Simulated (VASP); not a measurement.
# CdTe: single-point calculation (part 1 of 2)

The run: single-point calculation of CdTe (F-43m, 8 atoms in the cell). Method and program: Kohn-Sham DFT of a periodic cell, PBE, VASP PAW PBE potentials, recommended, no spin polarisation (VASP 6.6.1).

The structure derives from an entry of the Crystallography Open Database. It belongs to a series of runs on one base structure; here: grid = ENCUT=650 dk=0.45 cell=2x2x1 ISMEAR=0 SIGMA=0.05 LREAL=Auto EDIFF=1e-06.

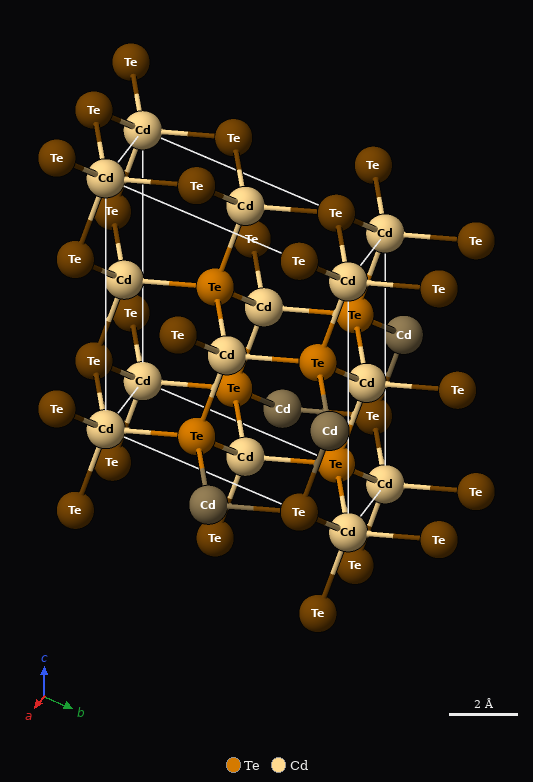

*The structure (ball-and-stick view of the reduced cell, seen slightly off an axis; neighbours outside the cell are drawn fainter).*

**INCAR**
```
SYSTEM = CdTe
PREC = Accurate ; ENCUT = 650
EDIFF = 1E-6 ; ISMEAR = 0
SIGMA = 0.05 ; LREAL = Auto
LASPH = .TRUE. ; NELM = 120
ALGO = Fast ; ISIF = 2
LWAVE = .FALSE. ; LCHARG = .FALSE.
GGA = PE ; NBANDS = 44
```

**KPOINTS**
```
Automatic mesh
0
G
  4 4 4
  0 0 0
```

**POSCAR**
```
CdTe
1.0
    0.0000000000      6.4100000000      6.4100000000
    6.4100000000      0.0000000000      6.4100000000
    3.2050000000      3.2050000000      0.0000000000
Te Cd
4 4
Direct
    0.3750000000      0.3750000000      0.7500000000
    0.3750000000      0.8750000000      0.7500000000
    0.8750000000      0.3750000000      0.7500000000
    0.8750000000      0.8750000000      0.7500000000
    0.0000000000      0.0000000000      0.0000000000
    0.0000000000      0.5000000000      0.0000000000
    0.5000000000      0.0000000000      0.0000000000
    0.5000000000      0.5000000000      0.0000000000
```

Machine: 1 thread of AMD EPYC (Zen 3), 64 GiB of memory available, shared host.

Launched with:
```bash
cat potpaw_PBE.64/Te/POTCAR potpaw_PBE.64/Cd/POTCAR > POTCAR
mpirun -np 1 vasp_std > vasp.out
```

**OSZICAR**
```
N       E                     dE             d eps       ncg     rms          rms(c)
DAV:   1     0.534226713193E+03    0.53423E+03   -0.36716E+04  1848   0.171E+03
DAV:   2     0.130424716479E+02   -0.52118E+03   -0.50813E+03  2004   0.368E+02
DAV:   3    -0.192235449829E+02   -0.32266E+02   -0.32097E+02  2112   0.880E+01
DAV:   4    -0.197794045113E+02   -0.55586E+00   -0.55536E+00  2196   0.983E+00
DAV:   5    -0.197873335433E+02   -0.79290E-02   -0.79286E-02  2148   0.123E+00    0.120E+01
RMM:   6    -0.189231665384E+02    0.86417E+00   -0.21328E+00  1849   0.668E+00    0.930E+00
RMM:   7    -0.188707342502E+02    0.52432E-01   -0.96242E-01  1874   0.290E+00    0.259E+00
RMM:   8    -0.188665945933E+02    0.41397E-02   -0.66675E-02  1954   0.131E+00    0.902E-01
RMM:   9    -0.188665048037E+02    0.89790E-04   -0.10071E-02  1996   0.436E-01    0.332E-01
RMM:  10    -0.188665522851E+02   -0.47481E-04   -0.13826E-03  2139   0.149E-01    0.109E-01
RMM:  11    -0.188666562414E+02   -0.10396E-03   -0.30025E-04  2061   0.667E-02    0.468E-02
RMM:  12    -0.188666636816E+02   -0.74402E-05   -0.59165E-05  2107   0.382E-02    0.180E-02
RMM:  13    -0.188666652315E+02   -0.15498E-05   -0.12606E-05  1842   0.153E-02    0.289E-02
RMM:  14    -0.188666652460E+02   -0.14528E-07   -0.13689E-05  1846   0.140E-02    0.147E-02
RMM:  15    -0.188666641006E+02    0.11453E-05   -0.13647E-06  1340   0.575E-03    0.123E-02
RMM:  16    -0.188666641961E+02   -0.95464E-07   -0.40887E-07  1107   0.236E-03
   1 F= -.18866664E+02 E0= -.18866664E+02  d E =-.118442E-10
```

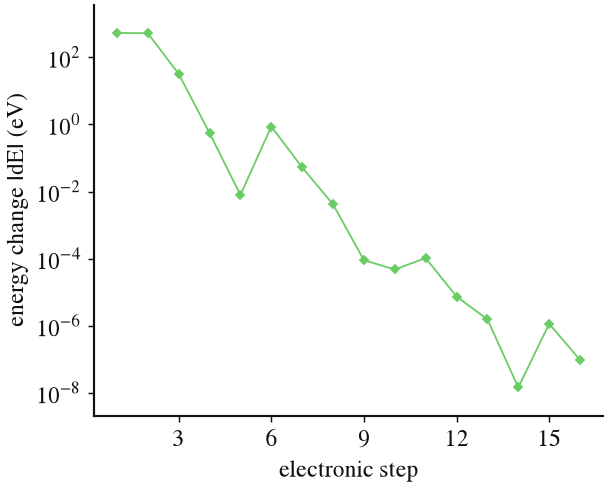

*Convergence of the self-consistent field: energy change |dE| against the electronic step.*

It takes 16 electronic steps. The density is held fixed in the first few steps, and dE rises again when its update begins.

**Parts of OUTCAR**
```
SYSTEM = CdTe
   PREC = Accurate
   ENCUT = 650
   EDIFF = 1E-6
   ISMEAR = 0
   LREAL = Auto
   LASPH = .TRUE.
   NELM = 120
   ISIF = 2
   GGA = PE

 Found     21 irreducible k-points:

 Following reciprocal coordinates:
            Coordinates               Weight
  0.000000  0.000000  0.000000      1.000000
  0.250000  0.000000  0.000000      4.000000
  0.500000  0.000000  0.000000      2.000000
  0.250000  0.250000  0.000000      2.000000
  0.500000  0.250000  0.000000      4.000000
 -0.250000  0.250000  0.000000      2.000000
   k-points           NKPTS =     21   k-points in BZ     NKDIM =     21   number of bands    NBANDS=     44
   number of dos      NEDOS =    301   number of ions     NIONS =      8
   total plane-waves  NPLWV = 256000
   dimension x,y,z NGX =    80 NGY =   80 NGZ =   40
   dimension x,y,z NGXF=   160 NGYF=  160 NGZF=   80
   ions per type =               4   4
   NGX,Y,Z   is equivalent  to a cutoff of  14.67, 14.67, 14.67 a.u.
   NGXF,Y,Z  is equivalent  to a cutoff of  29.34, 29.34, 29.34 a.u.
 SYSTEM =  CdTe
   PREC   = accura    normal or accurate (medium, high low for compatibility)
   ISTART =      0    job   : 0-new  1-cont  2-samecut
   ICHARG =      2    charge: 1-file 2-atom 10-const
   ISPIN  =      1    spin polarized calculation?
   LNONCOLLINEAR =      F non collinear calculations
   LSORBIT =      F    spin-orbit coupling
   LASPH  =      T    aspherical Exc in radial PAW
   ENCUT  =  650.0 eV  47.77 Ry    6.91 a.u.  18.84 18.84  9.42*2*pi/ulx,y,z
   NELM   =    120;   NELMIN=  2; NELMDL= -5     # of ELM steps
   EDIFF  = 0.1E-05   stopping-criterion for ELM
   LREAL  =      T    real-space projection
   EDIFFG = 0.1E-04   stopping-criterion for IOM
   NSW    =      0    number of steps for IOM
   IBRION =     -1    ionic relax: 0-MD 1-quasi-New 2-CG
   NFREE  =      0    steps in history (QN), initial steepest desc. (CG)
   ISIF   =      2    stress and relaxation
   ISYM   =      2    0-nonsym 1-usesym 2-fastsym
   POTIM  = 0.5000    time-step for ionic-motion
   TEBEG  =    0.0;   TEEND  =   0.0 temperature during run
   PSTRESS=    0.0 pullay stress
   NELECT =      72.0000    total number of electrons
   NUPDOWN=      -1.0000    fix difference up-down
   EMIN   =  10.00;   EMAX   =-10.00  energy-range for DOS
   EFERMI =   0.00;   METHOD = LEGACY
   ISMEAR =     0;   SIGMA  =   0.05  broadening in eV -4-tet -1-fermi 0-gaus
   EFERMI_NEDOS =   21; number of points for ismear=-14 and -15
   IALGO  =     68    algorithm
   IMIX   =      4    mixing-type and parameters
     AMIX     =   0.40;   BMIX     =  1.00
     AMIX_MAG =   1.60;   BMIX_MAG =  1.00
  volume/ion in A,a.u.               =      32.92       222.17
  Fermi-wavevector in a.u.,A,eV,Ry     =   1.062497  2.007828 15.359610  1.128899
  Thomas-Fermi vector in A             =   2.197950
   LORBIT       =      0    0 simple, 1 ext, 2 COOP (PROOUT), +10 PAW based schemes
   GGA     = PE    functional components
   LHFCALC =     F    Hartree Fock is set to
   AEXX    =    0.0000 exact exchange contribution
   IVDW    =     0    specifies the selected vdW correction
   LEPSILON=     F    determine dielectric tensor
   LRPA    =     F    only Hartree local field effects (RPA)
 non-spin polarized calculation
 RMM-DIIS sequential band-by-band and
 Gauss-broadening in eV      SIGMA  =   0.05
  energy-cutoff  :      650.00
  volume of cell :      263.37
 maximum number of plane-waves:      9962
 NGX is ok and might be reduce to    80
   NGX = 37   NGY = 37   NGZ = 19

 number of electron      72.0000007 magnetization

 Free energy of the ion-electron system (eV)
  ---------------------------------------------------
  ext. energy  EPLUGINS =         0.00000000
  ---------------------------------------------------
  free energy    TOTEN  =       -18.86666420 eV

  energy without entropy =      -18.86666420  energy(sigma->0) =      -18.86666420

 E-fermi :   2.8742     XC(G=0):  -8.7295     alpha+bet : -7.6781

 val. band max:        2.6602089233   @ k =   0.0000   0.0000   0.0000
 cond. band min:       3.5300190431   @ k =   0.0000   0.0000   0.0000
 fundamental gap:      0.8698101198
 Fermi energy:         2.8741630255

 k-point     1 :       0.0000    0.0000    0.0000
  band No.  band energies     occupation
      1      -8.7094      2.00000
      2      -8.2817      2.00000
      3      -8.2817      2.00000
      4      -8.1519      2.00000
      5      -5.7547      2.00000
      6      -5.7535      2.00000
      7      -5.7533      2.00000
      8      -5.6844      2.00000
      9      -5.6844      2.00000
     10      -5.6840      2.00000
     11      -5.6840      2.00000
     12      -5.5891      2.00000
     13      -5.5741      2.00000
     14      -5.5726      2.00000
     15      -5.4691      2.00000
     16      -5.4678      2.00000
     17      -5.4595      2.00000
     18      -5.4595      2.00000
     19      -5.4580      2.00000
     20      -5.4580      2.00000
     21      -5.4344      2.00000
     22      -5.0883      2.00000
     23      -5.0883      2.00000
     24      -4.9359      2.00000
     25      -1.9612      2.00000
     26      -1.9612      2.00000
     27      -1.8149      2.00000
     28       0.6775      2.00000
     29       0.6786      2.00000
     30       1.8324      2.00000
     31       1.8324      2.00000
     32       1.8342      2.00000
     33       1.8342      2.00000
     34       2.6578      2.00000
     35       2.6585      2.00000
     36       2.6602      2.00000
     37       3.5300      0.00000
     38       4.5075      0.00000
     39       4.5075      0.00000
     40       5.1879      0.00000
     41       5.3171      0.00000
     42       7.2321      0.00000
     43       7.2329      0.00000
     44       7.2340      0.00000

 k-point     2 :       0.2500    0.0000    0.0000
  band No.  band energies     occupation
      1      -8.6465      2.00000
      2      -8.3429      2.00000
      3      -8.2631      2.00000
      4      -8.1713      2.00000
      5      -5.7417      2.00000
      6      -5.7411      2.00000
      7      -5.7072      2.00000
      8      -5.6921      2.00000
      9      -5.6916      2.00000
     10      -5.6763      2.00000
     11      -5.6671      2.00000
     12      -5.6108      2.00000
     13      -5.5875      2.00000
     14      -5.5550      2.00000
     15      -5.4762      2.00000
     16      -5.4702      2.00000
     17      -5.4689      2.00000
     18      -5.4639      2.00000
     19      -5.4624      2.00000
     20      -5.4563      2.00000
     21      -5.4405      2.00000
     22      -5.2689      2.00000
     23      -5.0742      2.00000
     24      -4.9698      2.00000
     25      -1.8215      2.00000
     26      -1.6653      2.00000
     27      -1.4261      2.00000
     28       0.4477      2.00000
     29       0.8206      2.00000
     30       1.2160      2.00000
     31       1.4108      2.00000
     32       1.6276      2.00000
     33       1.9334      2.00000
     34       1.9352      2.00000
     35       2.5104      2.00000
     36       2.5125      2.00000
     37       4.3969      0.00000
     38       4.5784      0.00000
     39       5.2049      0.00000
     40       5.3601      0.00000
     41       5.9468      0.00000
     42       7.2420      0.00000
     43       7.4402      0.00000
     44       7.4558      0.00000
```
